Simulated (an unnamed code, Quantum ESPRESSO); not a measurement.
# CsI (Fm-3m): phonons by linear response, part 3 of 4

How does CsI (Fm-3m) vibrate, and is this structure a minimum?

Quantum ESPRESSO 7.5; DFT LDA, scalar-relativistic, plane waves, PseudoDojo stringent norm-conserving pseudopotentials.

So far, highest frequency (cm⁻¹): step 7 (dispersion) 93. The relaxed cell has a = 7.454 Å (conventional setting).

**8. Density of states**

Sums over the zone need many more wavevectors than were solved, so the interpolation is sampled on a dense mesh.

File matdyn.in:

```
&input
   asr = 'crystal'
   flfrc = 'x.fc'
   dos = .true.
   fldos = 'x.dos'
   nk1 = 10
   nk2 = 10
   nk3 = 10
   deltaE = 0.3
/
```

On the command line:

```bash
$ matdyn.x -in matdyn.in > matdyn.out
```

Numbers of over 12 decimals in the logs are rounded to 6 here.

The log of the run:

```text
[banner, memory and clock lines left out]
Program MATDYN v.7.5

 mass for atomic type   1 not given; uses mass from file x.fc
 mass for atomic type   2 not given; uses mass from file x.fc
 Norm of the difference between old and new effective charges:    3.46e-18

 Norm of the difference between old and new force-constants:   2.46241e-05
```

This step gave:

* share of modes beyond 3i cm⁻¹ on the dense interpolated mesh: 0
* zero-point energy per atom: 10.01 meV
* heat capacity at 300 K: 24.79 J/(mol atoms K)
* vibrational entropy at 300 K: 60.74 J/(mol atoms K)

The phonon density of states has structure finer than the step of the table below, so its rows give means over 5 cm⁻¹, whole bins alone (the curve runs from 0 to 93 cm⁻¹). Peaks (cm⁻¹: height): total 54.6: 0.0987, 75.0: 0.422; Cs 30.0: 0.0437, 75.0: 0.236; I 54.6: 0.0711, 75.0: 0.186.

Tetrahedra. Phonon density of states against wavenumber; means over each step; values in 1/cm⁻¹/cell:

| wavenumber (cm⁻¹) | total | Cs | I |
| --- | --- | --- | --- |
| 5 | 3.0e-4 | 1.6e-4 | 1.5e-4 |
| 10 | 0.00296 | 0.00152 | 0.00145 |
| 15 | 0.0109 | 0.00557 | 0.00535 |
| 20 | 0.0473 | 0.0236 | 0.0238 |
| 25 | 0.0768 | 0.0379 | 0.0389 |
| 30 | 0.0872 | 0.0428 | 0.0444 |
| 35 | 0.0802 | 0.0400 | 0.0401 |
| 40 | 0.0729 | 0.0380 | 0.0349 |
| 45 | 0.0730 | 0.0401 | 0.0330 |
| 50 | 0.0757 | 0.0337 | 0.0420 |
| 55 | 0.0721 | 0.0215 | 0.0506 |
| 60 | 0.0809 | 0.0357 | 0.0452 |
| 65 | 0.108 | 0.0527 | 0.0551 |
| 70 | 0.158 | 0.0850 | 0.0734 |
| 75 | 0.209 | 0.118 | 0.0910 |
| 80 | 0.0265 | 0.0147 | 0.0118 |
| 85 | 0.0137 | 0.00716 | 0.00655 |
| 90 | 0.00572 | 0.00287 | 0.00286 |

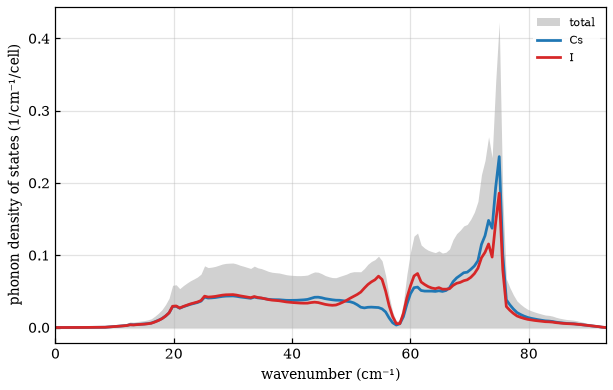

Phonon density of states against wavenumber.

Harmonic thermodynamic functions per atom, summed over the density of states scaled to three modes an atom; melting is ignored. Thermodynamic functions:

| T (K) | F_vib (meV/atom) | S (J/mol-atom/K) | C_V (J/mol-atom/K) |
| --- | --- | --- | --- |
| 0 | 10.01 | 0 | 0 |
| 50 | 6.06 | 18.54 | 20.22 |
| 100 | -7.9 | 33.94 | 23.61 |
| 200 | -52.71 | 50.72 | 24.6 |
| 300 | -110.8 | 60.74 | 24.79 |
| 400 | -177.6 | 67.88 | 24.86 |
| 500 | -251 | 73.43 | 24.89 |
| 600 | -329.5 | 77.97 | 24.91 |
| 700 | -412.4 | 81.81 | 24.91 |
| 800 | -498.9 | 85.14 | 24.92 |
| 900 | -588.7 | 88.07 | 24.93 |
| 1000 | -681.4 | 90.7 | 24.93 |

At 300 K the heat capacity has reached 99 % of the Dulong-Petit value.

**9. Modes with the sum rule**

A rigid shift of the crystal must cost nothing, but grids and finite bases break this; the acoustic sum rule is imposed before the matrix is diagonalised again. With Born charges the intensities follow, and the static dielectric tensor.

File dynmat.in:

```
&input
   fildyn = 'x.dyn1'
   asr = 'simple'
   fileig = 'dynmat.eig'
   lperm = .true.
/
```

On the command line:

```bash
$ dynmat.x -in dynmat.in > dynmat.out
```

The log of the run:

```text
[banner, memory and clock lines left out]
Program DYNMAT v.7.5

     Reading Dynamical Matrix from file x.dyn1
     ...Force constants read
     ...epsilon and Z* read
     A direction for q was not specified:TO-LO splitting will be absent

     Polarizability (A^3 units)
     multiply by 0.591124 for Clausius-Mossotti correction
        17.095060    0.000000    0.000000
         0.000000   17.095060   -0.000000
         0.000000   -0.000000   17.095060

     IR activities are in (D/A)^2/amu units

# mode   [cm-1]    [THz]      IR
    1     -0.00   -0.0000    0.0000
    2      0.00    0.0000    0.0000
    3      0.00    0.0000    0.0000
    4     71.76    2.1513    0.5214
    5     71.76    2.1513    0.5214
    6     71.76    2.1513    0.5214

Electronic dielectric permittivity tensor (relative, adimensional)
         3.075074    0.000000    0.000000
         0.000000    3.075074   -0.000000
         0.000000   -0.000000    3.075074

 ... with zone-center polar mode contributions
         5.161142   -0.000000    0.000000
        -0.000000    5.161142    0.000000
         0.000000    0.000000    5.161142
```

Numbers from this step:

```yaml
highest_optical_zone_centre_mode_no_lo_to_term: 71.76 cm⁻¹
lowest_optical_zone_centre_mode: 71.76 cm⁻¹
mean_static_dielectric_constant: 5.161
```

Unit eigenvectors of the mass-weighted matrix after the sum rule; no LO-TO term. The modes at Γ (shares of kinetic energy by element, %):

| mode | frequency (cm⁻¹) | symmetry | Cs % | I % |
| --- | --- | --- | --- | --- |
| 1 | 0.0 | acoustic | 51 | 49 |
| 2 | 0.0 | acoustic | 51 | 49 |
| 3 | 0.0 | acoustic | 51 | 49 |
| 4 | 71.8 | T1u | 49 | 51 |
| 5 | 71.8 | T1u | 49 | 51 |
| 6 | 71.8 | T1u | 49 | 51 |

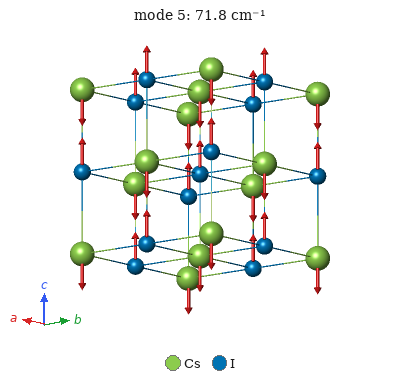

Displacement patterns of mode 5 at Γ; arrows are exaggerated. Some periodic images of atoms are drawn too.

Degenerate modes summed, no LO-TO term. Lines of the infrared spectrum (strongest = 100):

| position (cm⁻¹) | lines merged | label | IR intensity, relative |
| --- | --- | --- | --- |
| 72 | 3 | T1u | 100 |

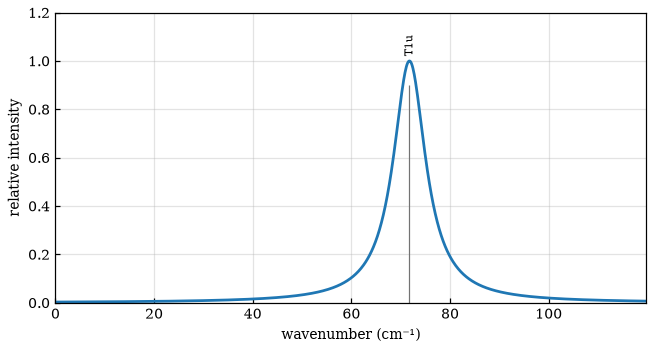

The infrared spectrum, broadened with Lorentzians of width 8 cm⁻¹; bars mark the lines.

Static dielectric tensor (ions relaxed, fixed cell):

```
5.16 0.00 0.00
0.00 5.16 0.00
0.00 0.00 5.16
```

The rule moves no optical mode by more than 0.1 cm⁻¹.

**10. Sum rules set otherwise (asr crystal)**

The rule can be imposed in more than one way; the choices should agree where the raw error is small.

File dynmat.in:

```
&input
   fildyn = 'x.dyn1'
   asr = 'crystal'
   fileig = 'dynmat.eig'
   lperm = .true.
/
```

On the command line:

```bash
$ dynmat.x -in dynmat.in > dynmat.out
```

The log of the run:

```text
[banner, memory and clock lines left out]
Program DYNMAT v.7.5

     Reading Dynamical Matrix from file x.dyn1
     ...Force constants read
     ...epsilon and Z* read
     Acoustic Sum Rule: || Z*(ASR) - Z*(orig)|| =    2.628267E-02
     Acoustic Sum Rule: ||dyn(ASR) - dyn(orig)||=    6.964761E-05
     A direction for q was not specified:TO-LO splitting will be absent

     Polarizability (A^3 units)
     multiply by 0.591124 for Clausius-Mossotti correction
        17.095060    0.000000    0.000000
         0.000000   17.095060   -0.000000
         0.000000   -0.000000   17.095060

     IR activities are in (D/A)^2/amu units

# mode   [cm-1]    [THz]      IR
    1     -0.00   -0.0000    0.0000
    2     -0.00   -0.0000    0.0000
    3     -0.00   -0.0000    0.0000
    4     71.77    2.1517    0.5214
    5     71.77    2.1517    0.5214
    6     71.77    2.1517    0.5214

Electronic dielectric permittivity tensor (relative, adimensional)
         3.075074    0.000000    0.000000
         0.000000    3.075074   -0.000000
         0.000000   -0.000000    3.075074

 ... with zone-center polar mode contributions
         5.160295    0.000000    0.000000
         0.000000    5.160295    0.000000
         0.000000    0.000000    5.160295
```

Numbers from this step:

- highest optical zone-centre mode (no LO-TO term): 71.77 cm⁻¹
- lowest optical zone-centre mode: 71.77 cm⁻¹
- mean static dielectric constant: 5.160

Zone-centre frequencies as printed; negative means imaginary. Modes:

| mode | frequency (cm⁻¹) |
| --- | --- |
| 1 | 0 |
| 2 | 0 |
| 3 | 0 |
| 4 | 71.77 |
| 5 | 71.77 |
| 6 | 71.77 |

Against the first rule no mode moves by more than 0.1 cm⁻¹.

**11. Sum rules set otherwise (asr no)**

Without the rule the raw error of the acoustic modes shows.

File dynmat.in:

```
&input
   fildyn = 'x.dyn1'
   asr = 'no'
   fileig = 'dynmat.eig'
   lperm = .true.
/
```

On the command line:

```bash
$ dynmat.x -in dynmat.in > dynmat.out
```

The log of the run:

```text
[banner, memory and clock lines left out]
Program DYNMAT v.7.5

     Reading Dynamical Matrix from file x.dyn1
     ...Force constants read
     ...epsilon and Z* read
     A direction for q was not specified:TO-LO splitting will be absent

     Polarizability (A^3 units)
     multiply by 0.591124 for Clausius-Mossotti correction
        17.095060    0.000000    0.000000
         0.000000   17.095060   -0.000000
         0.000000   -0.000000   17.095060

     IR activities are in (D/A)^2/amu units

# mode   [cm-1]    [THz]      IR
    1      1.45    0.0433    0.0000
    2      1.45    0.0433    0.0000
    3      1.45    0.0433    0.0000
    4     71.77    2.1517    0.5216
    5     71.77    2.1517    0.5216
    6     71.77    2.1517    0.5216

Electronic dielectric permittivity tensor (relative, adimensional)
         3.075074    0.000000    0.000000
         0.000000    3.075074   -0.000000
         0.000000   -0.000000    3.075074

 ... with zone-center polar mode contributions
         5.161119    0.000000    0.000000
         0.000000    5.161119   -0.000000
         0.000000   -0.000000    5.161119
```

Numbers from this step:

* mean static dielectric constant: 5.161

Zone-centre frequencies as printed; negative means imaginary. Modes:

| mode | frequency (cm⁻¹) |
| --- | --- |
| 1 | 1.45 |
| 2 | 1.45 |
| 3 | 1.45 |
| 4 | 71.77 |
| 5 | 71.77 |
| 6 | 71.77 |

Against the first rule no mode moves by more than 1.5 cm⁻¹.

**12. Modes along a direction of q (1 0 0)**

A longitudinal polar mode sets up a macroscopic field that stiffens it; the term hangs on the direction from which q goes to zero.

File dynmat.in:

```
&input
   fildyn = 'x.dyn1'
   asr = 'simple'
   fileig = 'dynmat.eig'
   q(1) = 1.0
   q(2) = 0.0
   q(3) = 0.0
/
```

On the command line:

```bash
$ dynmat.x -in dynmat.in > dynmat.out
```

The log of the run:

```text
[banner, memory and clock lines left out]
Program DYNMAT v.7.5

     Reading Dynamical Matrix from file x.dyn1
     ...Force constants read
     ...epsilon and Z* read

     Polarizability (A^3 units)
     multiply by 0.591124 for Clausius-Mossotti correction
        17.095060    0.000000    0.000000
         0.000000   17.095060   -0.000000
         0.000000   -0.000000   17.095060

     IR activities are in (D/A)^2/amu units

# mode   [cm-1]    [THz]      IR
    1     -0.00   -0.0000    0.0000
    2      0.00    0.0000    0.0000
    3      0.00    0.0000    0.0000
    4     71.76    2.1513    0.5214
    5     71.76    2.1513    0.5214
    6     92.96    2.7870    0.5214
```

Numbers from this step:

| Quantity | Value |
| --- | --- |
| highest mode moved by the LO-TO term | 92.96 cm⁻¹ |

Zone-centre frequencies as printed; negative means imaginary. Modes:

| mode | frequency (cm⁻¹) |
| --- | --- |
| 1 | 0 |
| 2 | 0 |
| 3 | 0 |
| 4 | 71.76 |
| 5 | 71.76 |
| 6 | 92.96 |

The field moves one mode, from 72 to 93 cm⁻¹; the others stay.

**13. The dispersion under another sum rule (asr no)**

The sum rule corrects the force constants themselves, so it can shift branches at any wavevector, low ones most.

File matdyn.in:

```
&input
   asr = 'no'
   flfrc = 'x.fc'
   flfrq = 'x.freq'
   flvec = 'x.modes'
   q_in_band_form = .true.
   q_in_cryst_coord = .true.
/
8
  0.0000000   0.0000000   0.0000000   8  ! GAMMA
  0.0000000   0.5000000   0.5000000   8  ! X
  0.0000000   0.6250000   0.3750000   1  ! U
 -0.3750000   0.3750000   0.0000000   8  ! K
  0.0000000   0.0000000   0.0000000   8  ! GAMMA
  0.0000000   0.5000000   0.0000000   8  ! L
 -0.2500000   0.5000000   0.2500000   8  ! W
  0.0000000   0.5000000   0.5000000   1  ! X
```

On the command line:

```bash
$ matdyn.x -in matdyn.in > matdyn.out
```

The log of the run:

```text
[banner, memory and clock lines left out]
Program MATDYN v.7.5

 mass for atomic type   1 not given; uses mass from file x.fc
 mass for atomic type   2 not given; uses mass from file x.fc
```

This step gave:

```
lowest frequency on the path : 1.445 cm⁻¹
```

At the labelled points the branches move by no more than 1.5 cm⁻¹.

**14. A changed mass**

Force constants don't depend on the masses, so an isotope effect costs no new response.

File matdyn.in:

```
&input
   asr = 'crystal'
   flfrc = 'x.fc'
   flfrq = 'x.freq'
   flvec = 'x.modes'
   q_in_band_form = .true.
   q_in_cryst_coord = .true.
   amass(1) = 132.905
   amass(2) = 253.809
/
8
  0.0000000   0.0000000   0.0000000   8  ! GAMMA
  0.0000000   0.5000000   0.5000000   8  ! X
  0.0000000   0.6250000   0.3750000   1  ! U
 -0.3750000   0.3750000   0.0000000   8  ! K
  0.0000000   0.0000000   0.0000000   8  ! GAMMA
  0.0000000   0.5000000   0.0000000   8  ! L
 -0.2500000   0.5000000   0.2500000   8  ! W
  0.0000000   0.5000000   0.5000000   1  ! X
```

On the command line:

```bash
$ matdyn.x -in matdyn.in > matdyn.out
```

The log of the run:

```text
[banner, memory and clock lines left out]
Program MATDYN v.7.5

 Norm of the difference between old and new effective charges:    3.46e-18

 Norm of the difference between old and new force-constants:   2.46241e-05
```

This step gave:

```
lowest frequency on the path : 0 cm⁻¹
```

Matdyn.x, sum rule crystal. The phonon branches at the labelled points (cm⁻¹):

| point | branch 1 | branch 2 | branch 3 | branch 4 | branch 5 | branch 6 |
| --- | --- | --- | --- | --- | --- | --- |
| Γ | 0 | 0 | 0 | 62 | 62 | 80 |
| X | 14 | 14 | 26 | 64 | 64 | 68 |
| U | 24 | 25 | 32 | 60 | 64 | 67 |
| jump to K | 24 | 25 | 32 | 60 | 64 | 67 |
| Γ | 0 | 0 | 0 | 62 | 62 | 80 |
| L | 39 | 39 | 45 | 52 | 52 | 71 |
| W | 22 | 22 | 39 | 56 | 67 | 67 |
| X | 14 | 14 | 26 | 64 | 64 | 68 |

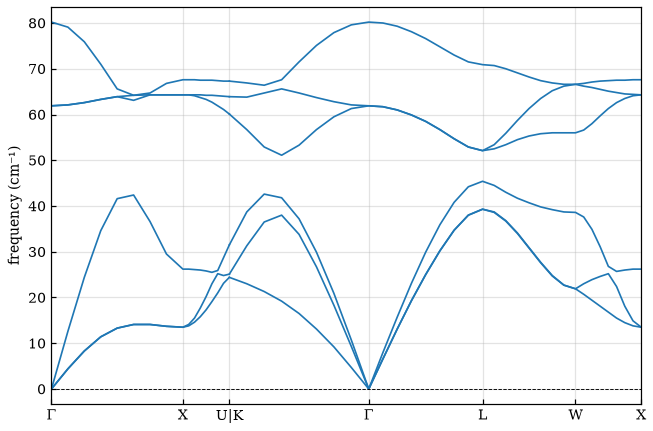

Phonon branches along the path.

The top of the path falls from 93 to 80 cm⁻¹, a ratio of 0.86; a mode of that atom alone would give 0.71.

(Part 3 of 4 ends here.)

[Host names and launcher messages were left out of these logs when they were recorded.]

[Logs are printed without paths, hosts, clocks, repeated set-up lines and the standing remarks that a program may print on its own settings, such as how far it seeks lower states.]

[Hosts, paths, dates, database ids (printed as entryN), source tags and the programs' standing remarks are cut or masked in the printed files.]
